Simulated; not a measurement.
# The complex Cu_Zn-H in ZnO (P6_3mc) at charge 0, part 2 of 2

Aim: the structure, spin and electronic states of Cu_Zn-H in ZnO (P6_3mc) with charge 0. The model is a cell of 96 host atoms with 1 Cu put on a site of the host and 1 H added.

Plane-wave PAW DFT, LDA; relaxation and single points of a defect supercell.

So far: Starting point; Relaxation, LDA.

## Step 2: Relaxation, LDA (continued)

Level of this step: plane-wave PAW DFT, LDA; relaxation of all atoms of a defect supercell.

Relaxation path:

| step | energy less that of the first step (eV) | largest force component (eV/Å) |
| --- | --- | --- |
| 1 | 0.0000 | 2.7563 |
| 2 | -1.4952 | 1.5592 |
| 3 | -2.7230 | 0.8569 |
| 4 | -2.9177 | 0.6949 |
| 5 | -3.0553 | 0.5256 |
| 6 | -3.1111 | 0.3016 |
| 7 | -3.1395 | 0.1055 |
| 8 | -3.1446 | 0.1049 |
| 9 | -3.1476 | 0.1004 |
| 10 | -3.1482 | 0.0062 |
| 11 | -3.1482 | 0.0059 |

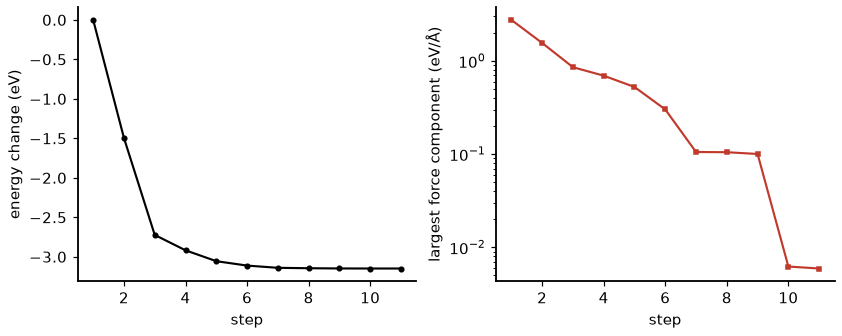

Energy and largest force along the relaxation.

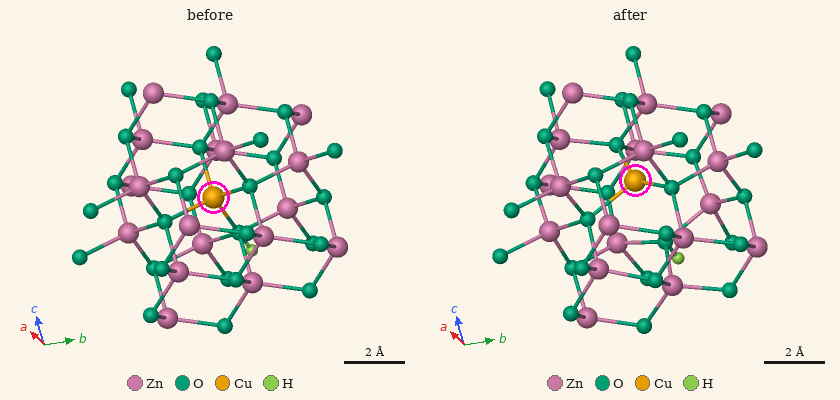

Before and after: the atoms that start within 5 Å of the centre. Cu52, which moves most, is ringed if it is among them.

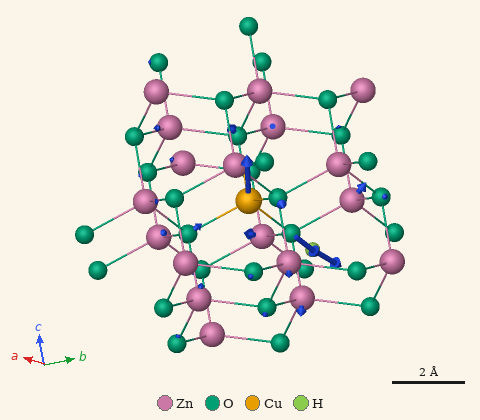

Displacements in the relaxation from the typed sites near the centre, exaggerated, the mean shift taken out; the longest in the cell stands for 0.61 Å.

The atoms that moved most (Å, from the sites as typed, ahead of the random displacement, the mean shift of all atoms taken out):

| atom | dx | dy | dz | length |
| --- | --- | --- | --- | --- |
| Cu52 | 0.164 | 0.474 | 0.343 | 0.607 |
| H97 | -0.459 | -0.266 | -0.109 | 0.541 |
| O12 | -0.433 | -0.259 | -0.169 | 0.532 |
| Zn5 | 0.074 | -0.150 | 0.089 | 0.190 |
| Zn30 | -0.072 | 0.140 | 0.087 | 0.179 |
| O67 | 0.020 | -0.093 | 0.134 | 0.165 |
| O83 | 0.010 | 0.094 | -0.129 | 0.160 |
| Zn3 | 0.046 | 0.021 | -0.148 | 0.156 |

The largest force component ends at 0.0059 eV/Å, within the tolerance of 0.01 eV/Å. The energy fell by 3.15 eV, counted from the randomly displaced start.

The atoms nearest to the centre after the run:

| atom | distance (Å) |
| --- | --- |
| Cu52 | 0.609 |
| O58 | 1.816 |
| O83 | 2.078 |
| O67 | 2.087 |
| O12 | 2.474 |
| Zn49 | 3.092 |
| Zn6 | 3.119 |
| Zn53 | 3.142 |
| Zn86 | 3.161 |
| Zn77 | 3.195 |

Neighbours of the added atoms: H97: O12 0.99, O35 2.09, O10 2.09 Å.

## Step 3: Single point

This run also reports how far each state near the gap is spread.

Contents of q0.point/input.yaml:

```yaml
crystal:
  checkpoint: "../q0.relax_smeared.run"
  host: checkpoint
basis:
  ecutwfc: 420
  xc_grid: 2
hamiltonian:
  xc: lda
kpoints:
  mp_grid: { grid: [1, 1, 1] }
scf:
  occupations: { method: fermi_dirac, width: 0.01 }
  max_iter: 80
output:
  forces: true
  eigenvalues: true
  charged_corrections:
    epsilon: [5.17, 5.17, 5.22]
    static_epsilon: [9.39, 9.39, 10.09]
    defect_position: [0.5, 0.333333, 0.499404]
  eigenstates: { localisation: true }
  populations: true
  band_densities: [{ bands: [v1, v1] }, { bands: [c1, c1] }]
  write_density: true
  write_potential: true
  volumetric_format: npy
checkpoint:
  write: "../q0.point.run"
  compress: false
  write_wavefunctions: false
  write_every: 100000
```

The run is started by

```sh
dft run input.yaml --threads 4 --pin off --max-ram 7536MiB --backend cpu --events-out ev --progress --plain --runs-dir out
```

Numbers of over 12 decimals in the logs are rounded to 6 here.

The log of the run:

```text
[...]
crystal.checkpoint: the structure is that of <dir>, a `relax` run, at its step 11: its result, under lda at a charge of 0 e; 97 atoms read, 0 with a starting moment; no density is read with it (checkpoint.read); crystal.structure_sha256 for this input is
[...]
Crystal: 97 atoms, lattice volume = 1087.775 Å³
Basis set: ecut = 420 eV, 21287 PW (Γ), exchange–correlation on 150×150×144 points (8 copies of the dense FFT grid, shifted against one another)
Bands: 533, of which v1, the nominal top of the filled ones, is band 436 counted from 1 (435 counted from 0)
Symmetry: 1 space group operations
[...]
k-points: 1
[...]
SCF iter   1: F=—  HF=-185818.005713 eV  |F-HF|=—  |Δ(HF+E_count)|=         —  Δρ=3.73e-2  dr2=1.55e1  ethr=1.77e-3  ⟨swp⟩=7.0  Hψ=2260  notcnv=0
[...]
SCF iter  14: F=-185816.708737 eV  HF=-185816.708737 eV  |F-HF|=5.15e-8  |Δ(HF+E_count)|=   1.34e-7  Δρ=2.96e-6  dr2=8.08e-8  ethr=1.15e-11  ⟨swp⟩=14.0  Hψ=4681  notcnv=0
SCF 1 converged in 14 iterations: F = -185816.708737 eV  dr2 = 8.08e-8
[...]
SCF converged after 14 iterations
Free energy (F): -185816.708737 eV
[...]
Internal energy: -185816.708737 eV  (E = F + TS)
E sigma→0 (E₀):  -185816.708737 eV
Fermi energy:    8.308269 eV
[...]
--- Forces (eV/Å), atoms counted from 1 ---
  atom   1  Zn     0.00130732     0.00073988     0.00094552
  atom   2  Zn     0.00097176     0.00175507     0.00108218
  [... 3 atoms left out ...]
  atom   6  Zn    -0.00168684     0.00585902    -0.00022497
  [... 5 atoms left out ...]
  atom  12  O      0.00023058    -0.00193561    -0.00302754
  [... 36 atoms left out ...]
  atom  49  Zn    -0.00125887    -0.00052068     0.00432785
  [... 2 atoms left out ...]
  atom  52  Cu     0.00013750     0.00480002    -0.00254997
  atom  53  Zn    -0.00339183    -0.00299807     0.00157111
  [... 4 atoms left out ...]
  atom  58  O      0.00343410    -0.00429068    -0.00005942
  [... 8 atoms left out ...]
  atom  67  O      0.00083770    -0.00526616    -0.00276115
  [... 9 atoms left out ...]
  atom  77  Zn    -0.00022074    -0.00001793     0.00310314
  [... 5 atoms left out ...]
  atom  83  O     -0.00045255    -0.00190057    -0.00094076
  [... 2 atoms left out ...]
  atom  86  Zn    -0.00017814    -0.00004151     0.00330267
  [... 11 atoms left out ...]
  max |Σ_I F_I| component: 5.17e-5 eV/Å
--- Band table (eV) ---
[...]
--- Löwdin populations: 97 sites ---
  site symbol       q [e]
     0     Zn     10.5757
     1     Zn     10.5740
  [... 3 atoms left out ...]
     5     Zn     10.5799
  [... 5 atoms left out ...]
    11      O      6.9784
  [... 36 atoms left out ...]
    48     Zn     10.5788
  [... 2 atoms left out ...]
    51     Cu     18.2637
    52     Zn     10.5797
  [... 4 atoms left out ...]
    57      O      7.1929
  [... 8 atoms left out ...]
    66      O      7.1747
  [... 9 atoms left out ...]
    76     Zn     10.5741
  [... 5 atoms left out ...]
    82      O      7.1718
  [... 2 atoms left out ...]
    85     Zn     10.5840
  [... 11 atoms left out ...]
  spilling = 0.010019 (of n_electrons = 872.000000)
--- Band densities, each state counted as filled ---
  window                                       electrons  max residual (eV)  cut levels
  bands: [v1, v1]                               2.000000             2.7e-9           0
  bands: [c1, c1]                               2.000000             4.7e-5           0
```

It took 70 s on 4 threads of Arm Neoverse N1, shared host; peak memory 1.7 GiB.

The column dr2 measures how far the density is from self-consistency, as an energy; F and HF (Harris–Foulkes) agree once it is small.

States next to the filling edge at the first k-point, on the run's own zero (eigenstates.tsv). The participation number counts the atoms that a state is spread over, of 97; bands count from 0.

| spin | band | energy (eV) | occupation | participation | largest share on | share |
| --- | --- | --- | --- | --- | --- | --- |
| both | 430 | 7.417 | 2.00 | 59.9 | Cu52 | 0.07 |
| both | 431 | 7.482 | 2.00 | 3.5 | Cu52 | 0.52 |
| both | 432 | 7.532 | 2.00 | 66.8 | Cu52 | 0.05 |
| both | 433 | 7.573 | 2.00 | 79.7 | O23 | 0.02 |
| both | 434 | 7.881 | 2.00 | 3.4 | Cu52 | 0.53 |
| both | 435 | 8.123 | 2.00 | 5.0 | Cu52 | 0.42 |
| both | 436 | 8.493 | 0.00 | 41.1 | Cu52 | 0.13 |
| both | 437 | 11.049 | 0.00 | 77.0 | Zn86 | 0.02 |
| both | 438 | 11.108 | 0.00 | 76.7 | Zn30 | 0.02 |
| both | 439 | 11.373 | 0.00 | 59.1 | Zn30 | 0.04 |
| both | 440 | 11.411 | 0.00 | 63.9 | Zn78 | 0.03 |

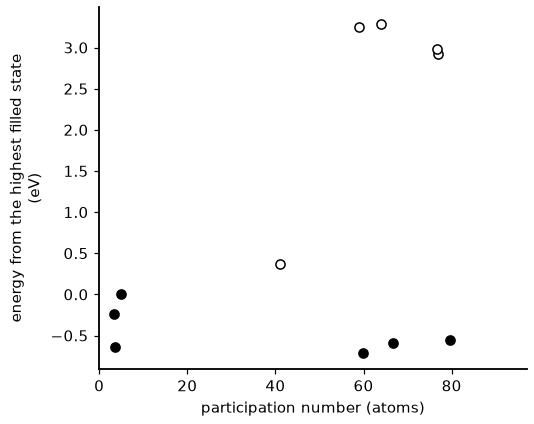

States next to the filling edge at the first k-point: energy against spread. Filled marks are occupied, open marks empty.

Under LDA at the zone centre alone, the highest filled state is spread over 5 of 97 atoms, and the lowest empty one, 0.37 eV above it, is spread over 41 of 97 atoms.

Valence electrons by atom (Löwdin), nearest atoms first, with the excess over far atoms of the same element, which can also hold differences between inequivalent host sites (the log counts sites from 0):

| atom | distance from the centre (Å) | electrons | excess |
| --- | --- | --- | --- |
| Cu52 | 0.61 | 18.264 | - |
| O58 | 1.82 | 7.193 | -0.053 |
| O83 | 2.08 | 7.172 | -0.074 |
| O67 | 2.09 | 7.175 | -0.071 |
| O12 | 2.47 | 6.978 | -0.267 |
| Zn49 | 3.09 | 10.579 | 0.003 |
| Zn6 | 3.12 | 10.580 | 0.004 |
| Zn53 | 3.14 | 10.580 | 0.004 |

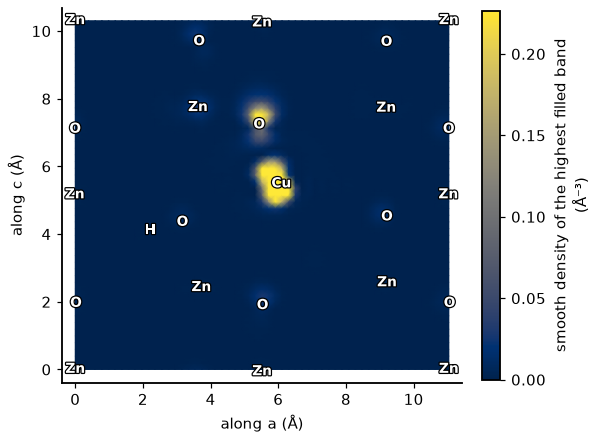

Smooth density of the highest filled band in the ac plane at fractional y = 0.333, through the centre, with atoms of Zn and O and Cu and H within 0.45 Å of it.

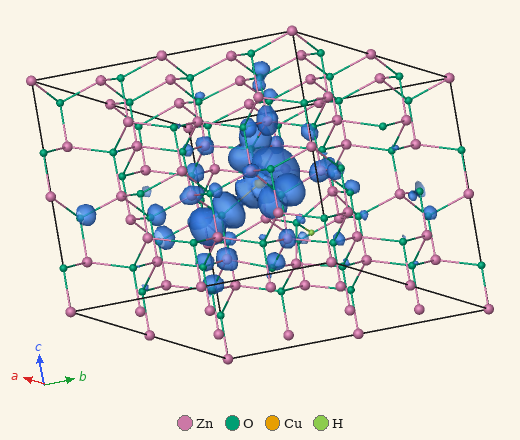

Surface of smooth density of the highest filled band = 0.01 Å⁻³, which holds about 70 % of the integral of its size.

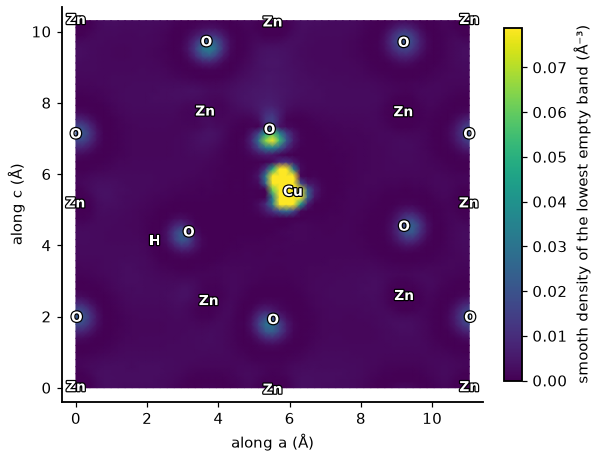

Smooth density of the lowest empty band in the ac plane at fractional y = 0.333, through the centre, with atoms of Zn and O and Cu and H within 0.45 Å of it.

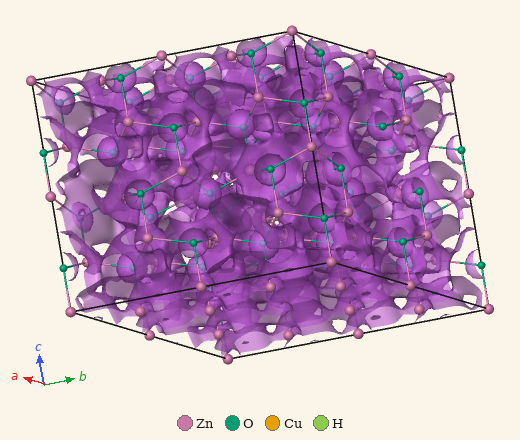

Surface of smooth density of the lowest empty band = 0.0017 Å⁻³, which holds about 70 % of the integral of its size.

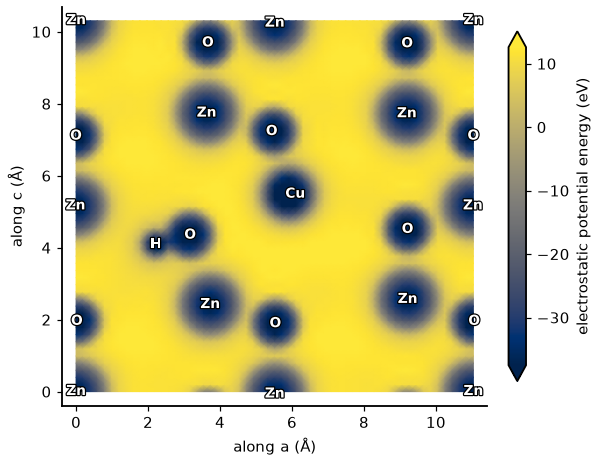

Electrostatic potential energy in the ac plane at fractional y = 0.333, through the centre, with atoms of Zn and O and Cu and H within 0.45 Å of it. With pseudopotentials it is smooth inside the atoms' cores, unlike the true potential.

From the caveats of place-levels on the LDA run of this state at the zone centre alone, each cut to its opening words:

- charge 0: its only k-point is the zone centre, where a defect's energies can be off by tenths of an eV or more
- charge 0: its displacements don't fall off away from the defect: farther atoms stand 0.021 Å off the host's places

## Step 4: What came out

- charge: 0
- total moment: none, the run has no spin polarisation
- energy gained in the first finished relaxation of this state as set up: 3.15 eV, from the start as set up
- largest displacement from the places given at the start: 0.61 Å
- atoms nearest to the centre: Cu 0.61, O 1.82, O 2.08, O 2.09, O 2.47, Zn 3.09, Zn 3.12, Zn 3.14 Å
- highest filled state at the first k-point: spread over 5 of 97 atoms
- lowest empty state at the first k-point: 0.37 eV above it, spread over 41 of 97 atoms

At charge 0 the cell relaxes by 3.15 eV from its start (a figure that depends in part on that start) in its first finished relaxation; after the last one (LDA) atoms stand up to 0.61 Å from the places given at the start; at the first k-point the highest filled state is spread over 5 of 97 atoms and the lowest empty one lies 0.37 eV above it. place-levels (LDA) holds charge 0 at 0 μB (lowest) and 2 μB (0.27 eV over the lowest). The energy fell by 3.148 eV from the randomly displaced start; against the sites as typed, Cu52 ends farthest off, by 0.61 Å, once the mean shift is taken out. What this leaves open: sampling at the zone centre alone can move energies of charged and open-shell states by tenths of an eV or more in cells of this size; LDA makes the gap too small and tends to spread out bound carriers.

[Logs are printed without paths, hosts, clocks, repeated set-up lines and the standing remarks that a program may print on its own settings, such as how far it seeks lower states.]

[Hosts, paths, dates, database ids (printed as entryN), source tags and the programs' standing remarks are cut or masked in the printed files.]

[A defect's name tells the site on which it was built; relaxed atoms can leave that site.]

[For some hosts the program warned that the k-mesh of the response run may be too coarse for force constants and the static dielectric constant; such warnings are not shown here.]
